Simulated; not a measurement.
# SrO (Fm-3m): Au_Sr, q = −1, part 2 of 2

One charge state (−1) of a substitutional impurity in SrO (Fm-3m), run in a cell of 54 host atoms with 1 Sr taken out and 1 Au put in.

Plane-wave PAW DFT, r2SCAN; relaxation and single points of a defect supercell at fixed charge in a uniform background.

So far: Starting point; Relaxation, r2SCAN.

### 2. Relaxation, r2SCAN (continued)

Level of this step: plane-wave PAW DFT, r2SCAN; relaxation of all atoms of a defect supercell at fixed charge in a uniform background; PAW set soft_1.

The steps of the relaxation (22 of 27):

```
step  energy less that of the first step (eV)  largest force component (eV/Å)
   1                                   0.0000                          1.5461
   2                                  -0.6418                          1.1242
   3                                  -1.3920                          0.2323
   5                                  -1.4301                          0.0577
   6                                  -1.4366                          0.1139
   7                                  -1.4418                          0.0636
   8                                  -1.4464                          0.0203
  10                                  -1.4471                          0.0043
  11                                  -1.4471                          0.0043
  12                                  -1.4471                          0.0027
  13                                  -1.4471                          0.0019
  15                                  -1.4472                          0.0035
  16                                  -1.4472                          0.0031
  17                                  -1.4473                          0.0036
  18                                  -1.4473                          0.0057
  20                                  -1.4483                          0.0242
  21                                  -1.4516                          0.0525
  22                                  -1.4536                          0.0826
  23                                  -1.4721                          0.0476
  25                                  -1.4886                          0.1686
  26                                  -1.4854                          0.1110
  27                                  -1.4941                          0.0099
```

Relaxation steps 19, 26 were tried and not accepted.

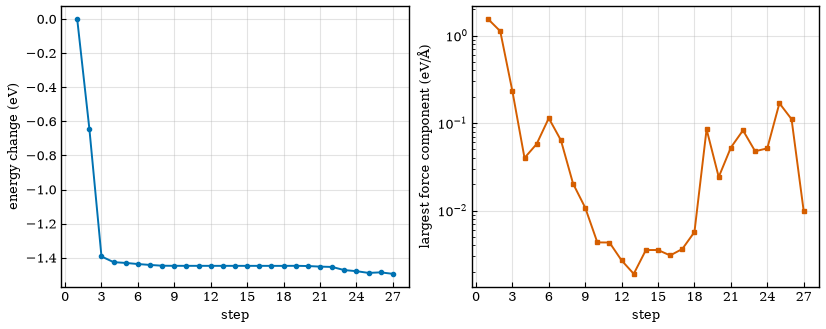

Energy and largest force along the relaxation.

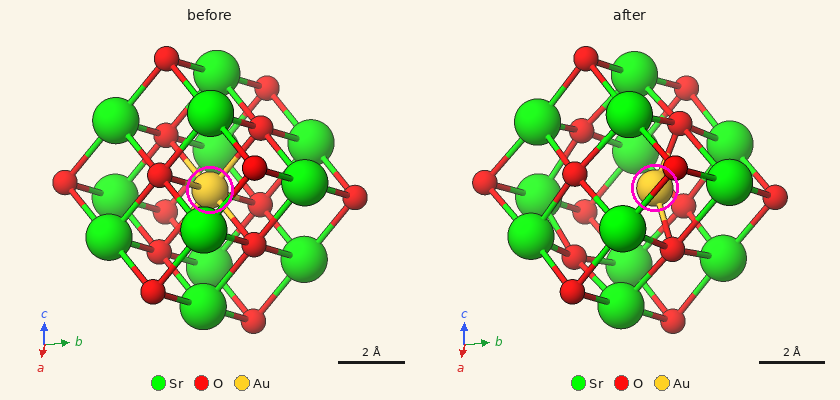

Before and after: the atoms that start within 5 Å of the centre. Au27, which moves most, is ringed if it is among them.

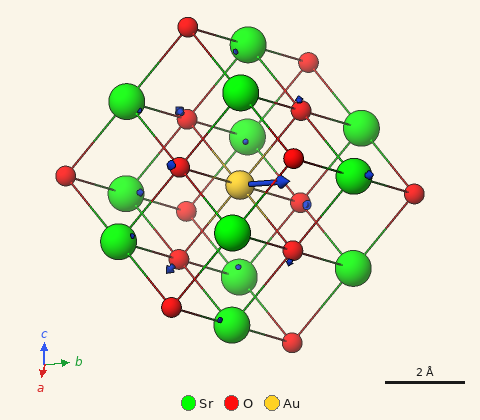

Displacements in the relaxation from the typed sites near the centre, exaggerated, the mean shift taken out; the longest in the cell stands for 0.96 Å.

The atoms that moved most (Å, from the sites as typed, ahead of the random displacement, the mean shift of all atoms taken out):

```
atom      dx      dy      dz  length
Au27   0.682  -0.001   0.682   0.965
 O30  -0.012   0.000  -0.230   0.230
 O46  -0.230   0.000  -0.012   0.230
 O48  -0.013   0.217  -0.013   0.218
 O34  -0.015  -0.217  -0.015   0.218
Sr33   0.136   0.001   0.136   0.192
 O36   0.075   0.001  -0.132   0.152
 O52  -0.132   0.001   0.075   0.152
```

The largest force component ends at 0.0099 eV/Å, within the tolerance of 0.02 eV/Å. The energy fell by 1.49 eV, counted from the randomly displaced start.

Neighbours of Au27 at the end:

```
atom  distance (Å)
 O52         2.135
 O36         2.135
Sr33         2.877
 O34         2.964
 O48         2.966
Sr15         3.251
Sr31         3.251
Sr29         3.253
Sr45         3.253
```

### 3. Levels and charges at this geometry

The relaxed structure is kept and the sampling changed to a 2×2×2 shifted mesh. This run also reports how far each state near the gap is spread.

The sampling is now a 2×2×2 shifted mesh.

Contents of qm1.point/input.yaml:

```yaml
crystal:
  checkpoint: "../qm1.relax.run"
  host: checkpoint
total_charge: -1
basis:
  ecutwfc: 500
  xc_grid: 2
hamiltonian:
  xc: r2scan
  pseudopotentials: { kind: paw, paw: { folder: soft_1 } }
kpoints:
  mp_grid: { grid: [2, 2, 2], shift: [0.5, 0.5, 0.5] }
scf:
  occupations: { method: fermi_dirac, width: 0.01 }
  max_iter: 80
output:
  forces: true
  eigenvalues: true
  charged_corrections:
    epsilon: 3.86
    static_epsilon: 21.43
    defect_position: [0.5, 0.5, 0.5]
  eigenstates: { localisation: true }
  populations: true
  band_densities: [{ bands: [v1, v1] }, { bands: [c1, c1] }]
  write_density: true
  write_potential: true
  volumetric_format: npy
  elf: true
checkpoint:
  read: "../qm1.relax.run"
  write: "../qm1.point.run"
  compress: false
  write_wavefunctions: false
  write_every: 100000
```

On the command line:

```sh
$ dft run input.yaml --threads 4 --pin off --max-ram 15073MiB --backend cpu --events-out ev --progress --plain --runs-dir out
```

Numbers of over 12 decimals in the logs are rounded to 6 here.

What it wrote:

```text
[...]
crystal.checkpoint: the structure is that of <dir>, a `relax` run, at its step 27: its result, under r2scan at a charge of -1 e; 54 atoms read, 0 with a starting moment; crystal.structure_sha256 for this input is
[...]
Crystal: 54 atoms, lattice volume = 927.516 Å³
Basis set: ecut = 500 eV, 23505 PW (Γ), exchange–correlation on 160×160×160 points (8 copies of the dense FFT grid, shifted against one another)
Bands: 275, of which v1, the nominal top of the filled ones, is band 221 counted from 1 (220 counted from 0)
Symmetry: 1 space group operations
[...]
k-points: 4 of 8 (time reversal used)
[...]
Stability of the state it starts from, as read at its close in the unpolarized treatment: not read negative (Ritz values of 1 − χ₀K, real part plus size of imaginary part, from 1.0 to 1.2, by its mixing steps under no symmetry)
[...]
SCF iter   1: F=—  HF=-121025.546369 eV  |F-HF|=—  |Δ(HF+E_count)|=         —  Δρ=5.77e-4  dr2=3.03e-3  dr2_τ=1.61e-4  ethr=3.26e-7  ⟨swp⟩=10.8  Hψ=10283  notcnv=0  defer=20
eigensolver tolerance schedule calibrated: the retry pair's looser diagonalisation under-reported the residual by θ = 0.53 (0.13/decade); [...]
[...]
SCF iter   2: F=—  HF=-121025.545722 eV  |F-HF|=—  |Δ(HF+E_count)|=   6.47e-4  Δρ=2.81e-4  dr2=3.28e-4  dr2_τ=1.20e-4  ethr=3.26e-7  ⟨swp⟩=2.0  Hψ=2036  notcnv=0  defer=19
[...]
SCF iter   6: F=-121025.547415 eV  HF=-121025.547415 eV  |F-HF|=2.12e-9  |Δ(HF+E_count)|=   1.81e-7  Δρ=2.30e-6  dr2=2.97e-8  dr2_τ=5.91e-9  ethr=1.30e-11  ⟨swp⟩=20.5  Hψ=11189  notcnv=0
SCF 1 converged in 6 iterations: F = -121025.547415 eV  dr2 = 2.97e-8
[...]
SCF converged after 6 iterations
Free energy (F): -121025.547415 eV
[...]
Internal energy: -121025.547415 eV  (E = F + TS)
E sigma→0 (E₀):  -121025.547415 eV
Fermi energy:    9.556555 eV
[...]
--- Forces (eV/Å), atoms counted from 1 ---
  atom   1  Sr     0.00467314    -0.00046331     0.00366102
  atom   2  O     -0.00986279    -0.00894309    -0.00963327
  [... 6 atoms left out ...]
  atom   9  Sr     0.00081434    -0.00349450    -0.00465832
  [... 11 atoms left out ...]
  atom  21  Sr    -0.01227880     0.00020114    -0.01137591
  [... 1 atom left out ...]
  atom  23  Sr     0.00190174     0.00194655    -0.00260600
  [... 3 atoms left out ...]
  atom  27  Au     0.00175035     0.00569779     0.00102218
  [... 2 atoms left out ...]
  atom  30  O      0.00055472     0.00247195     0.00496642
  [... 3 atoms left out ...]
  atom  34  O     -0.00170740     0.00140703    -0.00189916
  [... 1 atom left out ...]
  atom  36  O      0.00116215    -0.00635078    -0.00885155
  [... 9 atoms left out ...]
  atom  46  O      0.00510488     0.00254271     0.00039471
  [... 1 atom left out ...]
  atom  48  O     -0.01118482    -0.00452111    -0.01135969
  [... 3 atoms left out ...]
  atom  52  O     -0.00893854    -0.00639184     0.00234035
  [... 2 atoms left out ...]
  max |Σ_I F_I| component: 5.20e-3 eV/Å
--- Charged-cell corrections in eV (Makov–Payne, q = -1.000 e, ε = 3.860 of the electrons, 21.430 with the ions) ---
[...]
E_corr1          = +0.552417  (monopole, q²α_M/2εL)
  F Makov-Payne    = n/a  (the rows are of the electrons' constant alone; dft place-levels tells what screens the charge)
[...]
--- Band table (eV) ---
[...]
[... further k-points left out ...]
--- Löwdin populations: 54 sites ---
  site symbol       q [e]
     0     Sr      8.3338
     1      O      7.3876
  [... 6 atoms left out ...]
     8     Sr      8.3315
  [... 11 atoms left out ...]
    20     Sr      8.3281
  [... 1 atom left out ...]
    22     Sr      8.3315
  [... 3 atoms left out ...]
    26     Au     18.5855
  [... 2 atoms left out ...]
    29      O      7.3791
  [... 3 atoms left out ...]
    33      O      7.3638
  [... 1 atom left out ...]
    35      O      7.2311
  [... 9 atoms left out ...]
    45      O      7.3790
  [... 1 atom left out ...]
    47      O      7.3640
  [... 3 atoms left out ...]
    51      O      7.2311
  [... 2 atoms left out ...]
  spilling = 0.017777 (of n_electrons = 442.000000)
--- Band densities, each state counted as filled ---
  window                                       electrons  max residual (eV)  cut levels
  bands: [v1, v1]                               2.000000             1.3e-9           0
  bands: [c1, c1]                               2.000000             1.6e-4           0
```

Wall time 2.4 min (4 threads of Arm Neoverse V2, shared host); peak memory 5.8 GiB; 9.5 min of CPU time.

Reading the cycles: dr2 is the Hartree energy of the density residual (eV), the measure of convergence; HF is the Harris–Foulkes estimate of the energy, which meets the free energy F at convergence.

Under r2SCAN at a 2×2×2 shifted mesh the largest force component on this structure is 0.02 eV/Å.

From eigenstates.tsv, first k-point; energies on the run's zero. The participation number counts the atoms that a state is spread over, of 54; bands count from 0.

```
spin  band  energy (eV)  occupation  participation  largest share on  share
both   215        7.432        2.00           14.7               O48   0.12
both   216        7.434        2.00           17.5               O46   0.09
both   217        7.494        2.00           18.4               O34   0.11
both   218        7.499        2.00           16.3               O34   0.11
both   219        7.914        2.00            5.4              Au27   0.33
both   220        7.940        2.00            5.4               O48   0.27
both   221       11.167        0.00            5.4              Au27   0.37
both   222       11.904        0.00           46.4              Sr53   0.03
both   223       11.930        0.00           46.1              Sr15   0.03
both   224       11.966        0.00           45.6              Sr33   0.04
both   225       12.406        0.00           45.9              Sr17   0.04
```

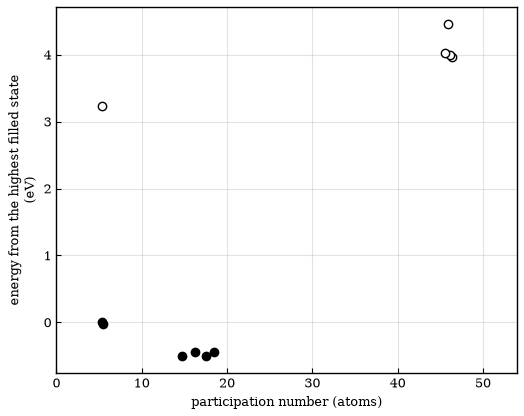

States next to the filling edge at the first k-point: energy against spread. Filled marks are occupied, open marks empty.

Under r2SCAN at the first k-point of a 2×2×2 shifted mesh, the highest filled state is spread over 5 of 54 atoms, and the lowest empty one, 3.23 eV above it, is spread over 5 of 54 atoms.

Löwdin populations of the atoms near the centre, and their excess over far atoms of the same element, which can also hold differences between inequivalent host sites (the log counts sites from 0):

```
atom  distance from the centre (Å)  electrons  excess
Au27                          0.96     18.585       -
 O36                          2.65      7.231  -0.148
 O52                          2.66      7.231  -0.148
 O34                          2.80      7.364  -0.015
 O48                          2.80      7.364  -0.015
 O30                          2.81      7.379   0.000
 O46                          2.81      7.379   0.000
Sr21                          3.51      8.328  -0.004
```

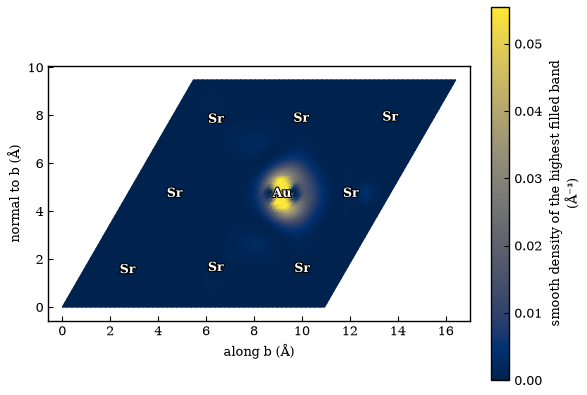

Smooth density of the highest filled band in the bc plane at fractional x = 0.500, through the centre, with atoms of Sr and Au within 0.45 Å of it.

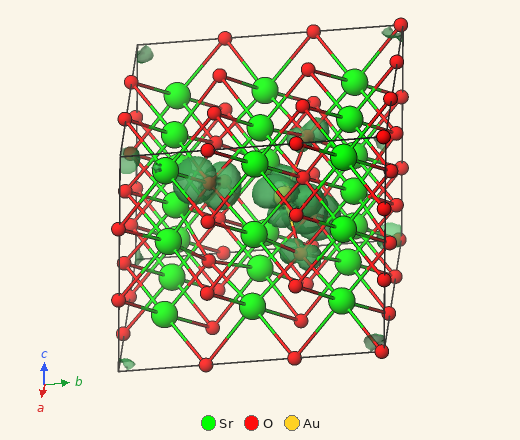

Surface of smooth density of the highest filled band = 0.026 Å⁻³, which holds about 70 % of the integral of its size. Bonds to atoms that aren't drawn are left out.

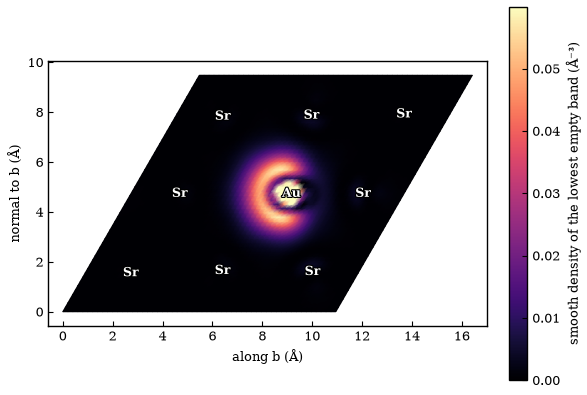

Smooth density of the lowest empty band in the bc plane at fractional x = 0.500, through the centre, with atoms of Sr and Au within 0.45 Å of it.

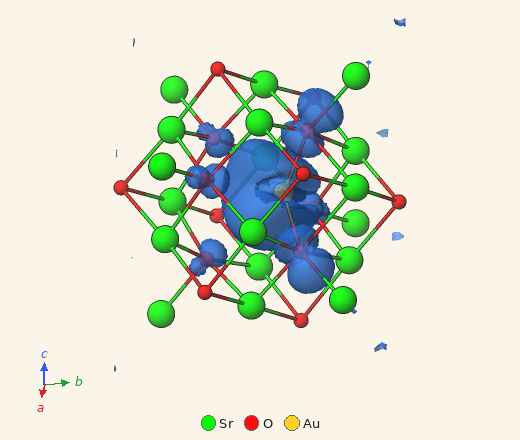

Surface of smooth density of the lowest empty band = 0.014 Å⁻³, which holds about 70 % of the integral of its size. Atoms within 5.5 Å of the centre are drawn.

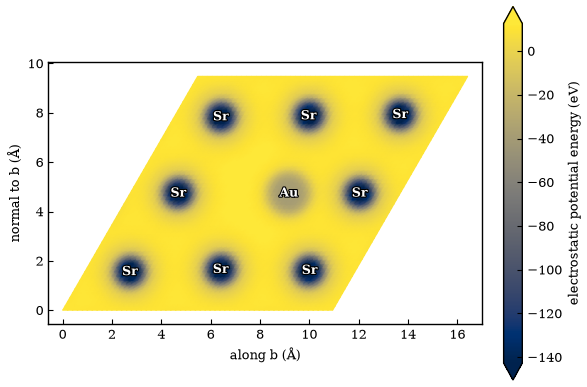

Electrostatic potential energy in the bc plane at fractional x = 0.500, through the centre, with atoms of Sr and Au within 0.45 Å of it. With pseudopotentials it is smooth inside the atoms' cores, unlike the true potential.

From the caveats of place-levels on the r2SCAN run of this state at a 2×2×2 shifted mesh, each cut to its opening words:

- charge −1: it parts from the run at its places by a charge that spreads by about 2.2 Å along one vector (1.5 Å or more is wide), by its potential at epsilon 3.86, taken [...]
- charge −1: its alignment with the host at atomic sites is doubtful: the cell is too small to show whether the defect's potential has decayed: take a larger one

### 4. What came out

* charge: −1
* total moment: none, the run has no spin polarisation
* energy gained in the first finished relaxation of this state as set up: 1.49 eV, from the randomly displaced start
* largest displacement from the ideal sites: 0.96 Å
* neighbours of Au27: O 2.13, O 2.13, Sr 2.88, O 2.96, O 2.97, Sr 3.25, Sr 3.25, Sr 3.25, Sr 3.25 Å
* move of Au27 off its site: 0.96 Å
* highest filled state at the first k-point: spread over 5 of 54 atoms
* lowest empty state at the first k-point: 3.23 eV above it, spread over 5 of 54 atoms

**Reading.** At charge −1 the cell relaxes by 1.49 eV from its start (a figure that depends in part on that start) in its first finished relaxation; after the last one (r2SCAN) atoms stand up to 0.96 Å from the ideal sites; at the first k-point the highest filled state is spread over 5 of 54 atoms and the lowest empty one lies 3.23 eV above it. place-levels (r2SCAN) holds charge −1 at 0 μB, and puts (0/−1) at 1.09 eV above the valence top, with a gap of 3.80 eV. The energy fell by 1.494 eV from the randomly displaced start; against the sites as typed, Au27 ends farthest off, by 0.96 Å, once the mean shift is taken out. Au27 ends 0.96 Å from where it was put, so the defect's name tells the start alone. Against a neutral run at the same places, place-levels reads the difference in charge as wide (2.23 Å where it is widest against the cell, wide from 1.55 Å); the carrier so read can be that of either run. Keep in mind: r2SCAN makes the gap too small and tends to spread out bound carriers; spin–orbit coupling, which can matter with heavy atoms, is left out.

[Logs are printed without paths, hosts, clocks, repeated set-up lines and the standing remarks that a program may print on its own settings, such as how far it seeks lower states.]

[Hosts, paths, dates, database ids (printed as entryN), source tags and the programs' standing remarks are cut or masked in the printed files.]

[A defect's name tells the site on which it was built; relaxed atoms can leave that site.]

[For some hosts the program warned that the k-mesh of the response run may be too coarse for force constants and the static dielectric constant; such warnings are not shown here.]
